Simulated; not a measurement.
# ZrO2 (P2_1/c): Zr_i (6-fold void), q = +2, part 2 of 2

How does the lattice of ZrO2 (P2_1/c) respond to Zr_i (6-fold void) at charge +2, and which states lie at the filling edge? The model is a cell of 96 host atoms with 1 Zr put in.

Plane-wave PAW DFT, r2SCAN; relaxation and single points of a defect supercell at fixed charge in a uniform background.

So far: Set-up; Relaxation, r2SCAN.

**2. Relaxation, r2SCAN (continued)**

Level of this step: plane-wave PAW DFT, r2SCAN; relaxation of all atoms of a defect supercell at fixed charge in a uniform background; PAW set soft_1.

The steps of the relaxation:

| step | energy less that of the first step (eV) | largest force component (eV/Å) |
| --- | --- | --- |
| 1 | 0.0000 | 17.0217 |
| 2 | -5.6229 | 5.4397 |
| 3 | -8.0712 | 0.8771 |
| 4 | -8.5449 | 0.3389 |
| 5 | -8.5866 | 0.2308 |
| 6 | -8.5908 | 0.1355 |
| 7 | -8.5940 | 0.0767 |
| 8 | -8.5950 | 0.0085 |
| 9 | -8.5950 | 0.0085 |

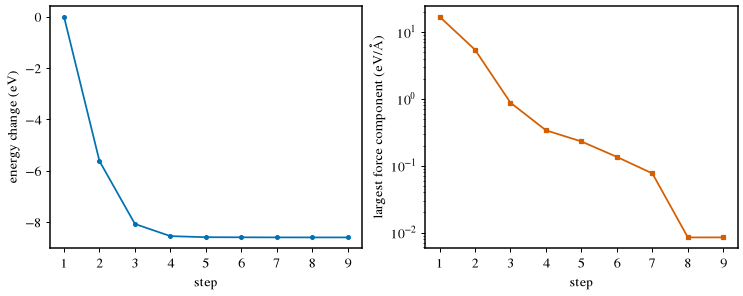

Energy and largest force along the relaxation.

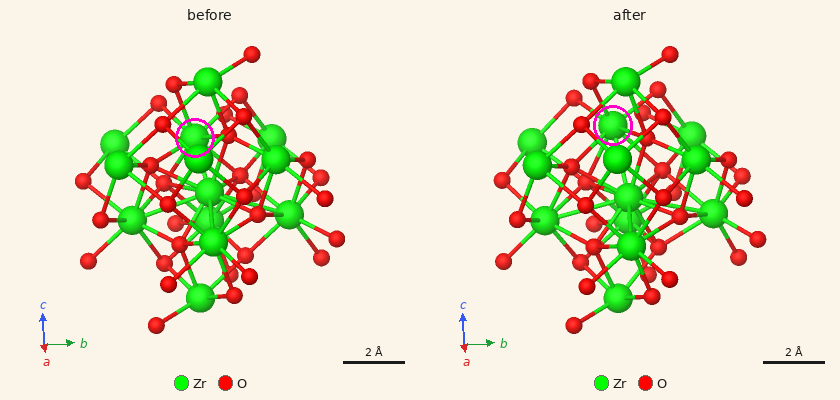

Before and after: the atoms that start within 5 Å of the centre. Zr25, which moves most, is ringed if it is among them.

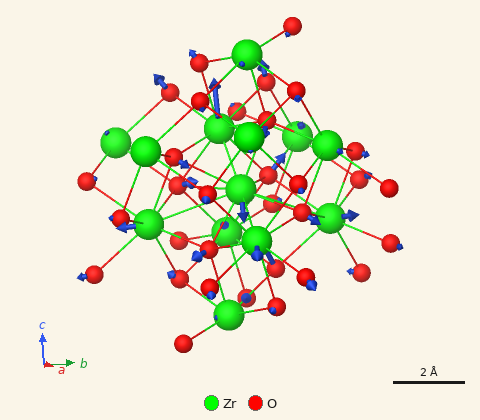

Displacements in the relaxation from the typed sites near the centre, exaggerated, the mean shift taken out; the longest in the cell stands for 0.42 Å.

The atoms that moved most (Å, from the sites as typed, ahead of the random displacement, the mean shift of all atoms taken out):

| atom | dx | dy | dz | length |
| --- | --- | --- | --- | --- |
| Zr25 | -0.223 | 0.007 | 0.357 | 0.420 |
| O7 | 0.191 | -0.183 | 0.308 | 0.406 |
| Zr52 | 0.220 | -0.034 | -0.113 | 0.250 |
| O36 | 0.132 | -0.148 | -0.062 | 0.208 |
| O34 | -0.133 | -0.089 | 0.126 | 0.203 |
| O9 | 0.011 | 0.122 | 0.153 | 0.196 |
| Zr97 | -0.004 | 0.015 | -0.195 | 0.195 |
| O32 | 0.141 | 0.120 | 0.034 | 0.188 |

The largest force component ends at 0.0085 eV/Å, within the tolerance of 0.02 eV/Å. The energy fell by 8.60 eV, counted from the randomly displaced start.

Neighbours of Zr97 at the end:

| atom | distance (Å) |
| --- | --- |
| O36 | 2.065 |
| O54 | 2.101 |
| O9 | 2.157 |
| O35 | 2.185 |
| O53 | 2.243 |
| O7 | 2.333 |
| O32 | 2.457 |
| Zr25 | 2.609 |

**3. Single point on the relaxed structure**

Defect states can disperse in a cell of this size, so the energy is taken again at a 2×2×2 shifted mesh, on the relaxed structure. This run also reports how far each state near the gap is spread, and the spin density at the nuclei.

The sampling is now a 2×2×2 shifted mesh.

qp2_M2.point/input.yaml

```yaml
crystal:
  checkpoint: "../qp2_M2.relax.run"
  host: checkpoint
total_charge: 2
basis:
  ecutwfc: 500
  xc_grid: 2
hamiltonian:
  xc: r2scan
  pseudopotentials: { kind: paw, paw: { folder: soft_1 } }
kpoints:
  mp_grid: { grid: [2, 2, 2], shift: [0.5, 0.5, 0.5] }
magnetization:
  spin_polarized: true
  initial_magnetization: 2
  spin_locking: { lock_magnetization: hard }
scf:
  occupations: { method: fermi_dirac, width: 0.01 }
  max_iter: 60
output:
  forces: true
  eigenvalues: true
  charged_corrections:
    epsilon: [[5.41, 0.0, 0.17], [0.0, 5.46, 0.0], [0.17, 0.0, 5.06]]
    static_epsilon: [[24.57, 0.0, 1.56], [0.0, 22.75, 0.0], [1.56, 0.0, 17.9]]
    defect_position: [0.435378, 0.017799, 0.233722]
  eigenstates: { localisation: true }
  populations: true
  efg: {}
  band_densities: [{ bands: [v1, v1] }, { bands: [c1, c1] }]
  write_density: true
  write_potential: true
  volumetric_format: npy
checkpoint:
  read: "../qp2_M2.relax.run"
  write: "../qp2_M2.point.run"
  compress: false
  write_wavefunctions: false
  write_every: 100000
```

Launch:

```console
dft run input.yaml --threads 6 --pin off --max-ram 37683MiB --backend cuda --events-out ev --progress --plain --runs-dir out
```

Numbers of over 12 decimals in the logs are rounded to 6 here.

Output:

```text
[...]
crystal.checkpoint: the structure is that of <dir>, a `relax` run, at its step 9: its result, under r2scan at a charge of 2 e; 97 atoms read, 0 with a starting moment; crystal.structure_sha256 for this input is
Zr: output.efg is read without spin–orbit coupling, which moves field gradients at and beside such atoms by some per cent and up to a factor of two; PAW files take it under magnetization.noncollinear and magnetization.spin_orbit
[...]
concurrent solve slots: 4 of 6 are kept, ahead of what memory takes: no pass of the eigensolver takes more rounds on 4
[...]
GPU FFT provider: cuFFT
GPU libraries: cuBLAS 13.8.2, cuFFT 12.4.0, cuSOLVER 12.3.4
Crystal: 97 atoms, lattice volume = 1132.759 Å³
Basis set: ecut = 500 eV, 28759 PW (Γ), exchange–correlation on 160×160×160 points (8 copies of the dense FFT grid, shifted against one another)
Bands: 487, of which v1, the nominal top of the filled ones, is band 389 counted from 1 (388 counted from 0)
Symmetry: 1 space group operations
[...]
k-points: 4 of 8 (time reversal used)
[...]
Stability of the state it starts from, as read at its close in the collinear treatment: not read, because the mixer in use, unlike msr1, does not test its closes by its own steps (another_mixer); its run was given moments
Starting moments: Σ|m| = 2 μB on 97 of 97 sites; this step starts from the density that it was given
[...]
GPU buffer pool allocated for 512000 grid points (all kernels)
[...]
SCF iter   6: F=-175043.284153 eV  HF=-175043.284153 eV  |F-HF|=5.82e-10  |Δ(HF+E_count)|=   2.86e-8  Δρ=8.68e-7 (↑8.68e-7 ↓8.61e-7)  dr2=2.43e-8  dr2_τ=3.99e-10  dr2_m=2.63e-10  M=2.000 μB ∫|m|=2.113 μB  ethr=1.29e-11  ⟨swp⟩=11.0  Hψ=32366  notcnv=0
SCF 1 converged in 6 iterations: F = -175043.284153 eV  dr2 = 2.43e-8
[...]
this state was not tested for a lower state beside it, because the mixer in use, unlike msr1, does not test its closes by its own steps (another_mixer; see scf.mixing.algorithm and scf.lower_state_search)
SCF converged after 6 iterations
Magnetization: 2.0000 μB (390.0000 up, 388.0000 down)
Absolute magnetization: 2.1285 μB (∫|ρ↑−ρ↓|, with the PAW one-centre terms)
[...]
Per-site moments (μB) at R_I (Å): [(0.000508311, 0.850837), (0.016225, 0.824812), (0.0036168, 0.840911), [... 94 left out ...]
Free energy (F): -175043.284153 eV
[...]
Internal energy: -175043.284153 eV  (E = F + TS)
E sigma→0 (E₀):  -175043.284153 eV
Fermi energy:    13.686545 (↑ 14.019285, ↓ 12.098988) eV
[...]
--- Forces (eV/Å), atoms counted from 1 ---
  atom   1  Zr     0.00205706     0.00096999     0.00068941
  atom   2  Zr    -0.00342099    -0.00250148     0.00102758
  [... 4 atoms left out ...]
  atom   7  O     -0.00210363    -0.00098133     0.00123072
  [... 1 atom left out ...]
  atom   9  O     -0.00292420     0.00322297    -0.00618265
  [... 15 atoms left out ...]
  atom  25  Zr     0.00168392     0.00142851     0.00143778
  [... 6 atoms left out ...]
  atom  32  O      0.00093437     0.00145328    -0.00633261
  [... 2 atoms left out ...]
  atom  35  O     -0.00134451    -0.00836763    -0.00096883
  atom  36  O      0.00163286    -0.00519902    -0.00582661
  [... 15 atoms left out ...]
  atom  52  Zr     0.00266168     0.00858486    -0.00121540
  atom  53  O      0.00811578     0.01080731    -0.00207318
  atom  54  O      0.00080902     0.00851169     0.00285687
  [... 42 atoms left out ...]
  atom  97  Zr    -0.00023021    -0.00589213     0.00768300
  max |Σ_I F_I| component: 1.87e-3 eV/Å
--- PAW observables at the nuclei: V_zz in 10²¹ V/m², potentials from the cell's mean, atoms counted from 1 ---
  [... 12 lines on atoms farther from the defect left out ...]
  atom   7  O  V_zz =    -1.897765   η = 0.9449   by run symmetry: allowed
            electrostatic potential = -627.495041 V   contact ρ = 2155.263834 e/Å³   contact ρ_s (e/Å³): all electrons +0.004717, valence +0.003874
  [... 2 lines on atoms farther from the defect left out ...]
  atom   9  O  V_zz =    -2.403501   η = 0.6780   by run symmetry: allowed
[...]
atom  25  Zr V_zz =    -8.233432   η = 0.4318   by run symmetry: allowed
[...]
atom  32  O  V_zz =    +3.478710   η = 0.4716   by run symmetry: allowed
[...]
atom  35  O  V_zz =    -2.086465   η = 0.7366   by run symmetry: allowed
[...]
atom  36  O  V_zz =    +1.779884   η = 0.4754   by run symmetry: allowed
[...]
atom  52  Zr V_zz =    +7.269921   η = 0.8254   by run symmetry: allowed
[...]
atom  53  O  V_zz =    -3.278343   η = 0.7474   by run symmetry: allowed
[...]
atom  54  O  V_zz =    -1.852003   η = 0.7750   by run symmetry: allowed
[...]
atom  97  Zr V_zz =   +12.135989   η = 0.6411   by run symmetry: allowed
[...]
F Makov-Payne    = n/a  (the rows are of the electrons' constant alone; dft place-levels tells what screens the charge)
[...]
--- Band table (eV; the first three rows and the last of 8) ---
[...]
[... further k-points left out ...]
--- Löwdin populations: 97 sites ---
  site symbol       q [e]    m [muB]
     0     Zr     10.4291     0.0015
     1     Zr     10.5007     0.0467
  [... 4 atoms left out ...]
     6      O      6.7563     0.0003
  [... 1 atom left out ...]
     8      O      6.7274     0.0105
  [... 15 atoms left out ...]
    24     Zr     10.6444     0.3707
  [... 6 atoms left out ...]
    31      O      6.7485    -0.0067
  [... 2 atoms left out ...]
    34      O      6.7099     0.0079
    35      O      6.6710     0.0115
  [... 15 atoms left out ...]
    51     Zr     10.6155     0.3703
    52      O      6.7135    -0.0003
    53      O      6.6738     0.0271
  [... 42 atoms left out ...]
    96     Zr     10.9667     0.8215
  spilling = 0.004099 (of n_electrons = 778.000000)
--- Band densities, each state counted as filled ---
  window                                       electrons  max residual (eV)  cut levels
  bands: [v1, v1]                    1.000000 + 1.000000             9.4e-5           0
  bands: [c1, c1]                    1.000000 + 1.000000             1.3e-4           0
```

The job ended after 33 s (1 × NVIDIA H100 80GB HBM3 with 6 threads of AMD EPYC 7R13 (Zen 3), shared host; peak memory 4 GiB; 2.4 min of CPU time).

The column dr2 measures how far the density is from self-consistency, as an energy; F and HF (Harris–Foulkes) agree once it is small.

Under r2SCAN at a 2×2×2 shifted mesh the largest force component on this structure is 0.01 eV/Å.

From eigenstates.tsv, first k-point; energies on the run's zero. The participation number counts the atoms that a state is spread over, of 97; bands count from 0.

| spin | band | energy (eV) | occupation | participation | largest share on | share |
| --- | --- | --- | --- | --- | --- | --- |
| down | 382 | 9.897 | 1.00 | 35.1 | O77 | 0.09 |
| down | 383 | 9.939 | 1.00 | 40.6 | O35 | 0.08 |
| down | 384 | 9.987 | 1.00 | 50.5 | O35 | 0.06 |
| down | 385 | 10.018 | 1.00 | 37.7 | O77 | 0.07 |
| down | 386 | 10.182 | 1.00 | 32.2 | O42 | 0.06 |
| down | 387 | 10.210 | 1.00 | 31.7 | O89 | 0.06 |
| down | 388 | 13.980 | 0.00 | 9.9 | Zr97 | 0.24 |
| down | 389 | 14.456 | 0.00 | 18.6 | Zr97 | 0.16 |
| down | 390 | 14.730 | 0.00 | 60.7 | Zr38 | 0.03 |
| down | 391 | 14.845 | 0.00 | 54.2 | Zr2 | 0.05 |
| down | 392 | 14.880 | 0.00 | 42.9 | Zr50 | 0.06 |
| up | 384 | 9.982 | 1.00 | 51.2 | O35 | 0.06 |
| up | 385 | 10.013 | 1.00 | 37.9 | O77 | 0.07 |
| up | 386 | 10.177 | 1.00 | 32.5 | O89 | 0.05 |
| up | 387 | 10.205 | 1.00 | 34.5 | O89 | 0.05 |
| up | 388 | 12.830 | 1.00 | 6.1 | Zr97 | 0.31 |
| up | 389 | 13.393 | 1.00 | 6.6 | Zr97 | 0.29 |
| up | 390 | 14.679 | 0.00 | 55.2 | Zr25 | 0.05 |
| up | 391 | 14.731 | 0.00 | 33.6 | Zr2 | 0.11 |
| up | 392 | 14.800 | 0.00 | 53.2 | Zr52 | 0.06 |
| up | 393 | 14.930 | 0.00 | 56.1 | Zr4 | 0.05 |
| up | 394 | 14.986 | 0.00 | 50.3 | Zr38 | 0.05 |

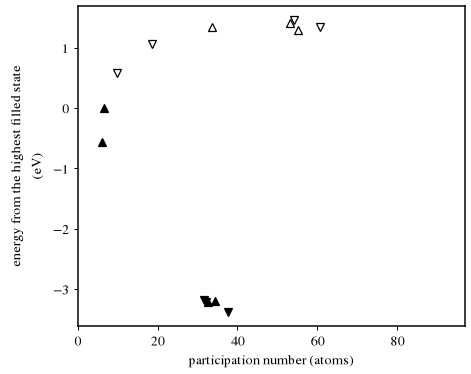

States next to the filling edge at the first k-point: energy against spread. Filled marks are occupied, open marks empty; triangles up and down are the spins.

Under r2SCAN at the first k-point of a 2×2×2 shifted mesh, the highest filled state is spin up, spread over 7 of 97 atoms, and the lowest empty one, 0.59 eV above it, is spin down, spread over 10 of 97 atoms.

Löwdin populations of the atoms near the centre, and their excess over far atoms of the same element, which can also hold differences between inequivalent host sites (the log counts sites from 0):

| atom | distance from the centre (Å) | electrons | excess |
| --- | --- | --- | --- |
| Zr97 | 0.20 | 10.967 | 0.538 |
| O53 | 2.06 | 6.714 | 0.003 |
| O35 | 2.08 | 6.710 | -0.001 |
| O9 | 2.12 | 6.727 | 0.017 |
| O54 | 2.17 | 6.674 | -0.037 |
| O36 | 2.21 | 6.671 | -0.040 |
| Zr25 | 2.44 | 10.644 | 0.216 |
| O32 | 2.44 | 6.748 | 0.038 |

The largest moments in the atoms' spheres: Zr97 0.33, Zr25 0.16, Zr52 0.15, O54 0.03, Zr26 0.02, Zr2 0.02 μB.

Isotropic hyperfine couplings from the contact spin densities (Fermi contact term with core polarisation, no dipolar part), the largest:

| atom | isotope | distance from the centre (Å) | contact spin density (e/Å³) | A (MHz) |
| --- | --- | --- | --- | --- |
| Zr25 | 91Zr | 2.44 | -0.416 | 12.8 |
| Zr97 | 91Zr | 0.20 | -0.279 | 8.6 |
| Zr52 | 91Zr | 2.93 | -0.246 | 7.6 |
| Zr26 | 91Zr | 2.99 | -0.178 | 5.5 |
| O80 | 17O | 3.39 | 0.106 | -4.7 |
| Zr2 | 91Zr | 3.03 | -0.151 | 4.7 |
| O32 | 17O | 2.44 | 0.0923 | -4.1 |
| Zr74 | 91Zr | 5.35 | 0.103 | -3.2 |
| O55 | 17O | 4.84 | 0.0649 | -2.9 |
| O9 | 17O | 2.12 | 0.0564 | -2.5 |

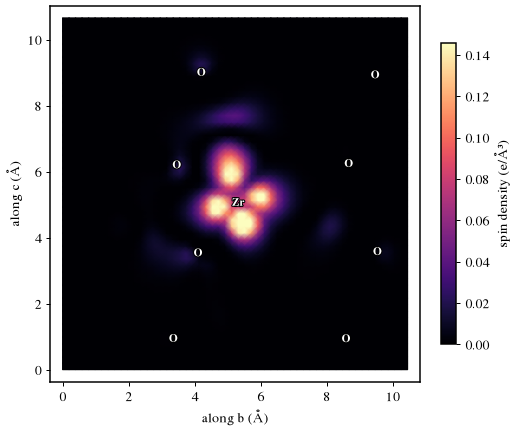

Spin density in the bc plane at fractional x = 0.435, through the centre, with atoms of O and Zr within 0.45 Å of it.

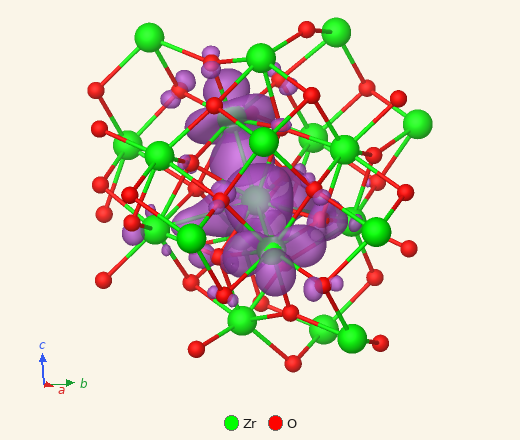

Surface of spin density = 0.016 e/Å³, which holds about 70 % of the integral of its size. Atoms within 5.5 Å of the centre are drawn.

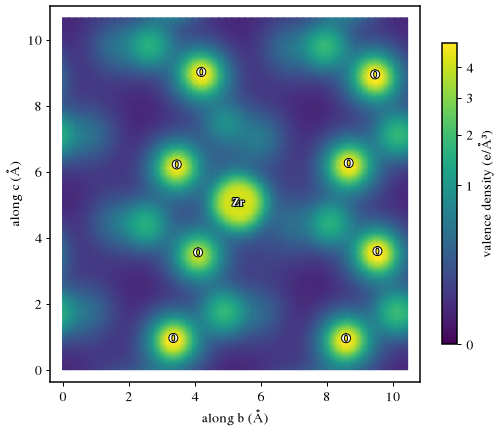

Valence density in the bc plane at fractional x = 0.435, through the centre, with atoms of O and Zr within 0.45 Å of it. It is the smooth field of the valence electrons, not physical close to the nuclei. The colour scale is stretched toward low values.

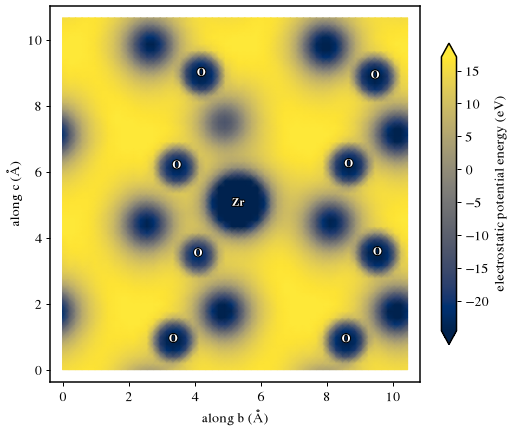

Electrostatic potential energy in the bc plane at fractional x = 0.435, through the centre, with atoms of O and Zr within 0.45 Å of it. With pseudopotentials it is smooth inside the atoms' cores, unlike the true potential.

From the caveats of place-levels on the r2SCAN run of this state at a 2×2×2 shifted mesh, each cut to its opening words:

- charge +2 (2 μB): it parts from the run that its charge is read beside by 2 carriers, of which the mean alone is read, by the spins about the atoms: that is narrow, but one of [...]
- charge +2 (2 μB): flagged: stability check not made

**4. Results**

| Item | Value |
| --- | --- |
| charge | +2 |
| total moment | 2.00 μB, locked in the input |
| energy over the lowest state of this charge, uncorrected | 0.11 eV |
| energy gained in the first finished relaxation of this state as set up | 8.60 eV, from the start as set up |
| largest displacement from the places given at the start | 0.42 Å |
| neighbours of Zr97 | O 2.06, O 2.10, O 2.16, O 2.19, O 2.24, O 2.33 Å |
| correction by place-levels, image charge and alignment (r2SCAN) | 0.96 eV |
| highest filled state at the first k-point | spin up, spread over 7 of 97 atoms |
| lowest empty state at the first k-point | 0.59 eV above it, spin down, spread over 10 of 97 atoms |
| largest contact hyperfine coupling | 12.8 MHz (91Zr, Zr25) |

In words: At charge +2 the cell relaxes by 8.60 eV from its start (a figure that depends in part on that start) in its first finished relaxation; after the last one (r2SCAN) atoms stand up to 0.42 Å from the places given at the start; at the first k-point the highest filled state is spread over 7 of 97 atoms and the lowest empty one lies 0.59 eV above it. place-levels (r2SCAN) holds charge +2 at 0 μB (lowest) and 2 μB (0.12 eV over the lowest), and puts (+3/+2) at 2.95 eV and (+2/+1) at 3.28 eV above the valence top, with a gap of 4.16 eV. Another run of this charge, with another spin or start, lies 0.11 eV lower under r2SCAN at a 2×2×2 shifted mesh, a margin that sampling or further relaxation can turn. The energy fell by 8.595 eV from the randomly displaced start; against the sites as typed, Zr25 ends farthest off, by 0.42 Å, once the mean shift is taken out. What this leaves open: r2SCAN makes the gap too small and tends to spread out bound carriers.

[Logs are printed without paths, hosts, clocks, repeated set-up lines and the standing remarks that a program may print on its own settings, such as how far it seeks lower states.]

[Hosts, paths, dates, database ids (printed as entryN), source tags and the programs' standing remarks are cut or masked in the printed files.]

[A defect's name tells the site on which it was built; relaxed atoms can leave that site.]

[For some hosts the program warned that the k-mesh of the response run may be too coarse for force constants and the static dielectric constant; such warnings are not shown here.]
